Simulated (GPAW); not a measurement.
Cd2Ag3 (slab)

Input

```
import numpy as np
from ase import Atoms
from ase.dft.bandgap import bandgap
from ase.io import write
from ase.units import Bohr
from gpaw import GPAW, PW
from gpaw.elf import elf_from_dft_calculation

atoms = Atoms(['Ag', 'Cd', 'Ag', 'Cd', 'Ag'],
              cell=[[3.0214094453, 0, 0.0],
                    [-1.5107047225, 2.6166173348, 0.0],
                    [0.0, 0.0, 24.5667783488]],
              scaled_positions=[[0.6666666667, 0.3333333333, 0.3052903353],
                                [0.0, 0.0, 0.4026451677],
                                [0.3333333333, 0.6666666667, 0.5],
                                [0.6666666667, 0.3333333333, 0.5973548323],
                                [0.0, 0.0, 0.6947096647]],
              pbc=True)
atoms.pbc = (True, True, False)

calc = GPAW(mode=PW(450),
            xc='PBE',
            kpts={'size': (10, 10, 1), 'gamma': True},
            occupations={'name': 'fermi-dirac', 'width': 0.05},
            nbands=61,
            convergence={'density': 1e-05, 'energy': 1e-05},
            maxiter=150,
            poissonsolver={'dipolelayer': 'xy'},
            txt='gpaw.txt')
atoms.calc = calc
energy = atoms.get_potential_energy()
forces = atoms.get_forces()
calc.write('gs.gpw')
write('result.traj', atoms)
print(f'Energy: {energy:.6f} eV')
print('Forces (eV/A):')
print(forces.round(4))
print('Fermi level:', round(calc.get_fermi_level(), 4), 'eV')
print(f'Gap: {bandgap(calc)[0]:.4f} eV, direct: {bandgap(calc, direct=True)[0]:.4f} eV')

v = calc.get_electrostatic_potential().mean(axis=(0, 1))
z = np.arange(len(v)) * atoms.cell[2, 2] / len(v)
ef = calc.get_fermi_level()
np.savetxt('planar.dat', np.c_[z, v], fmt='%.4f')
below, above = np.interp([1.5, atoms.cell[2, 2] - 1.5], z, v) - ef
print(f'Work functions: bottom {below:.4f} eV, top {above:.4f} eV')
print('Dipole moment:', *calc.get_dipole_moment().round(5), 'e A')

# fields on the real-space grid
write('density.cube', atoms, data=calc.get_pseudo_density() * Bohr**3)
write('potential.cube', atoms, data=calc.get_electrostatic_potential())
write('elf.cube', atoms, data=elf_from_dft_calculation(calc).data)
```

Launched as:

```sh
OMP_NUM_THREADS=1 python run.py
```

All numbers below come from GPAW Kohn-Sham DFT of a periodic cell, PBE, GPAW PAW data sets (gpaw-data 1.2.1) in GPAW.

### What will maps of the valence pseudo-density show?

Ag–Ag (3.02 Å): the density is about 0.18 e/Å³ at the midpoint.
Cd–Cd (3.02 Å): the density is about 0.18 e/Å³ at the midpoint.

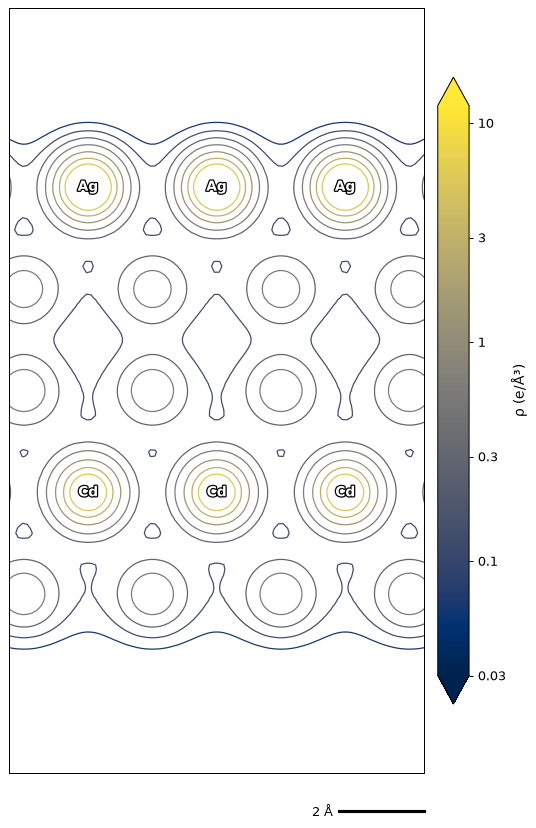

Computed valence pseudo-density on the (010) plane of the calculation cell, a cut from vacuum to vacuum. Atoms just off the plane (Ag, 0.9 Å away and Cd, 0.9 Å away) can leave unmarked features too.

Core electrons are frozen (PAW), and the valence fields are smoothed inside the atomic spheres.

Timing: the PBE single point behind this (5 atoms in its input) took 1.9 min of wall time on one thread of Arm Neoverse V1. The host was shared with other jobs.
